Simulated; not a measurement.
**GeClO (doublet): relaxing a cheap start**

Where does this start of GeClO (doublet) end when it is relaxed?

Computed with an electronic-structure code, Gaussian basis. Level: UKS PBE0/def2-TZVP.

## (1) Starting geometry

3 atoms, charge 0, spin multiplicity 2.

Atoms are counted from 1 here; the program's logs count them from 0.

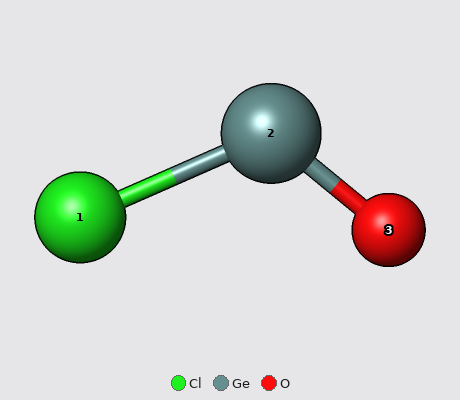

As it starts; chlorine green, germanium teal, oxygen red; atoms are numbered from 1 in the order of the file.

The start was built by rule and, where that kept it together, relaxed with GFN2-xTB. Sticks and bond lists go by distance. No spin-orbit coupling is included. 

## (2) The run

File in.yaml:

```yaml
crystal:
  periodic: [false, false, false]
  atoms:
    - {symbol: Cl, position_ang: [-1.574399, -0.562258, -0.005076]}
    - {symbol: Ge, position_ang: [0.399328, 0.399679, 0.003401]}
    - {symbol: O, position_ang: [1.675687, -0.568704, -0.004195]}
basis:
  gaussian: {orbitals: def2-TZVP}
magnetization: {spin_polarized: true, initial_magnetization: 1}
hamiltonian: {xc: pbe0}
relax: {f_tol: 0.004, max_steps: 80}
```

Run with:

```bash
> dft run in.yaml --threads 1 --pin off --events-out ev --progress --plain --max-ram 2176MiB
```

Standard output:

```text
Functional definition: PBE0
  name "PBE0"
  cite "Adamo & Barone, J. Chem. Phys. 110, 6158 (1999) doi:10.1063/1.478522"
  cite "Perdew, Burke & Ernzerhof, Phys. Rev. Lett. 77, 3865 (1996) doi:10.1103/PhysRevLett.77.3865"
  parent pbe
  parameter a = 0.25
  parameter kappa = 0.804
  parameter beta = 0.06672455060314922
  exchange = (1 - a)*pbe_x(kappa = kappa, mu = beta*pi^2/3) + a*exact_x
  correlation = pbe_c(beta = beta)
820 factors; their error is unknown
mean field evaluation 1: about -71065.8423 eV, gradient 4.9e1 eV
mean field evaluation 2: about -70947.1645 eV, gradient 1.4e2 eV
mean field evaluation 4: about -71074.3584 eV, gradient 1.3e1 eV
mean field evaluation 8: about -71075.1165 eV, gradient 3.1e-1 eV
mean field evaluation 16: about -71075.4346 eV, gradient 1.9e-3 eV
mean field -71075.43456086 eV, -2611.9740434516 hartree, gradient 3.5e-5 eV, S^2 0.759401; 0 other end points of the search recorded, 0 dependent functions left out
the calculation of the forces begins
reference -71075.43458199 eV, -2611.9740442282 hartree; 29, 28 occupied and 87, 88 virtual orbitals, 820 factors
relax step   1: F+E_penalty+E_count = -71075.43456086 eV  Δ(F+E_penalty+E_count) = +0.000e0 eV  max|allowed force component| = 2.285e0 eV/Å  Δτ_max = 0.0000 Å  (41 SCF iters, accepted)
these checks for a lower state are left out or cut short: starts, cluster_reference, orbital_swaps, neighbouring_geometries, increment
820 factors; their error is unknown
mean field evaluation 32: about -71075.4989 eV, gradient 1.9e-5 eV
mean field -71075.49890236 eV, -2611.9764079581 hartree, gradient 1.9e-5 eV, S^2 0.759382; 0 other end points of the search recorded, 0 dependent functions left out
the calculation of the forces begins
reference -71075.49892362 eV, -2611.9764087395 hartree; 29, 28 occupied and 87, 88 virtual orbitals, 820 factors
relax step   2: F+E_penalty+E_count = -71075.49890236 eV  Δ(F+E_penalty+E_count) = -6.434e-2 eV  max|allowed force component| = 7.482e-1 eV/Å  Δτ_max = 0.0689 Å  (43 SCF iters, accepted)
these checks for a lower state are left out or cut short: starts, cluster_reference, orbital_swaps, neighbouring_geometries, increment
820 factors; their error is unknown
mean field -71075.50936065 eV, -2611.9767922934 hartree, gradient 2.3e-5 eV, S^2 0.760174; 0 other end points of the search recorded, 0 dependent functions left out
the calculation of the forces begins
reference -71075.50938183 eV, -2611.9767930718 hartree; 29, 28 occupied and 87, 88 virtual orbitals, 820 factors
relax step   3: F+E_penalty+E_count = -71075.50936065 eV  Δ(F+E_penalty+E_count) = -1.046e-2 eV  max|allowed force component| = 2.342e-1 eV/Å  Δτ_max = 0.0183 Å  (42 SCF iters, accepted)
these checks for a lower state are left out or cut short: starts, cluster_reference, orbital_swaps, neighbouring_geometries, increment
820 factors; their error is unknown
mean field -71075.51115345 eV, -2611.9768581775 hartree, gradient 1.2e-5 eV, S^2 0.761010; 0 other end points of the search recorded, 0 dependent functions left out
the calculation of the forces begins
reference -71075.51117453 eV, -2611.9768589522 hartree; 29, 28 occupied and 87, 88 virtual orbitals, 820 factors
relax step   4: F+E_penalty+E_count = -71075.51115345 eV  Δ(F+E_penalty+E_count) = -1.793e-3 eV  max|allowed force component| = 7.041e-2 eV/Å  Δτ_max = 0.0237 Å  (45 SCF iters, accepted)
these checks for a lower state are left out or cut short: starts, cluster_reference, orbital_swaps, neighbouring_geometries, increment
820 factors; their error is unknown
mean field -71075.51133498 eV, -2611.9768648486 hartree, gradient 1.7e-5 eV, S^2 0.760814; 0 other end points of the search recorded, 0 dependent functions left out
the calculation of the forces begins
reference -71075.51135609 eV, -2611.9768656243 hartree; 29, 28 occupied and 87, 88 virtual orbitals, 820 factors
relax step   5: F+E_penalty+E_count = -71075.51133498 eV  Δ(F+E_penalty+E_count) = -1.815e-4 eV  max|allowed force component| = 3.423e-2 eV/Å  Δτ_max = 0.0090 Å  (47 SCF iters, accepted)
these checks for a lower state are left out or cut short: starts, cluster_reference, orbital_swaps, neighbouring_geometries, increment
820 factors; their error is unknown
mean field evaluation 64: about -71075.5114 eV, gradient 2.6e-5 eV
mean field -71075.51138019 eV, -2611.9768665099 hartree, gradient 2.6e-5 eV, S^2 0.760872; 0 other end points of the search recorded, 0 dependent functions left out
the calculation of the forces begins
reference -71075.51140129 eV, -2611.9768672854 hartree; 29, 28 occupied and 87, 88 virtual orbitals, 820 factors
relax step   6: F+E_penalty+E_count = -71075.51138019 eV  Δ(F+E_penalty+E_count) = -4.521e-5 eV  max|allowed force component| = 1.607e-3 eV/Å  Δτ_max = 0.0026 Å  (45 SCF iters, accepted)
820 factors; their error is unknown
mean field evaluation 96: about -71074.4916 eV, gradient 6.3e0 eV
mean field -71075.51138019 eV, -2611.9768665099 hartree, gradient 2.7e-5 eV, S^2 0.760872; 3 other end points of the search recorded, 0 dependent functions left out
the calculation of the forces begins
reference -71075.51140129 eV, -2611.9768672854 hartree; 29, 28 occupied and 87, 88 virtual orbitals, 820 factors
Total energy: -71075.51140129 eV, -2611.9768672854 hartree
Atom 0 at    -1.588415    -0.548440    -0.004966 Å, force    -0.001373    -0.000245    -0.000002 eV/Å
Atom 1 at     0.366040     0.386382     0.003282 Å, force    -0.000234     0.000785     0.000006 eV/Å
Atom 2 at     1.722991    -0.569225    -0.004186 Å, force     0.001607    -0.000540    -0.000004 eV/Å
Dipole moment:    -0.302533     0.417640     0.003347 e Å
```

It took 28 s on 1 thread of Intel Xeon Platinum 8559C, shared host; peak memory 0.31 GiB.

Step by step:

```
step  energy from step 1 (eV)  largest force component (eV/Å)
   1                   0.0000                          2.2850
   2                  -0.0643                          0.7482
   3                  -0.0748                          0.2342
   4                  -0.0766                          0.0704
   5                  -0.0768                          0.0342
   6                  -0.0768                          0.0016
```

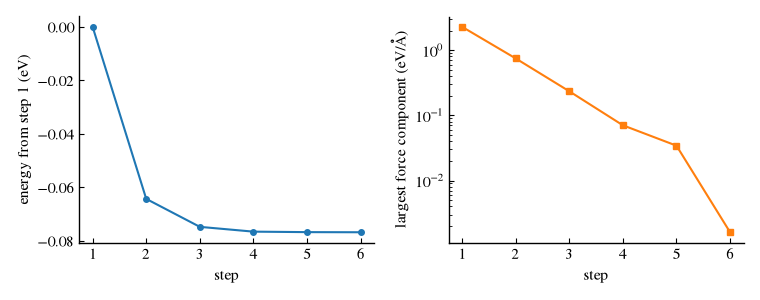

Energy and largest force along the relaxation.

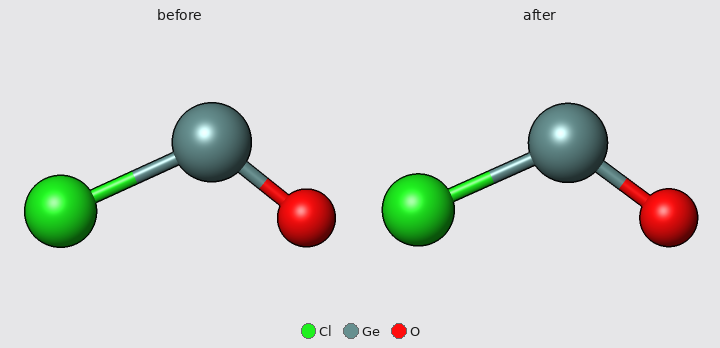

Before and after, at one scale.

Bond lengths before and after, largest changes first:

```
   bond  before (Å)  after (Å)  change (Å)
 Ge2–O3       1.602      1.660      +0.058
Cl1–Ge2       2.196      2.167      -0.029
```

Mulliken charges at the end point, from the report:

```
atom  value (e)
 Cl1      -0.25
 Ge2       0.66
  O3      -0.41
```

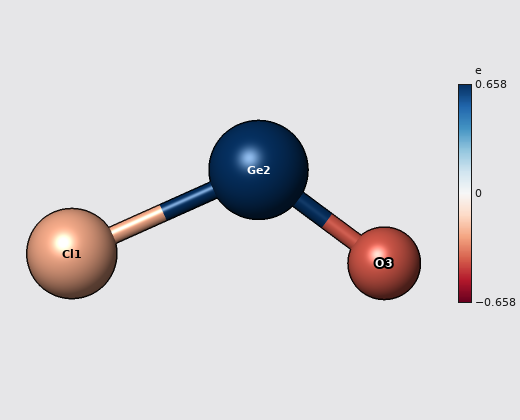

Mulliken charges at the end point, from the report, as colours on the atoms.

At the end: Bond lengths: Cl1–Ge2 2.167 Å, Ge2–O3 1.660 Å. Angles: Cl1–Ge2–O3 119.3°.

## (3) Results

| quantity | value |
| --- | --- |
| steps | 6 |
| energy gained | 0.077 eV |
| shift from the start (rms) | 0.036 Å |
| total energy | -71075.5114 eV |
| dipole moment | 2.48 D |
| ⟨S²⟩ | 0.761 |

The bonds of the start are those of the end. Ge2–O3 went from 1.602 to 1.660 Å. No vibrations were run, so this is a stationary point, not a proven minimum, and this spin need not be the ground state's.
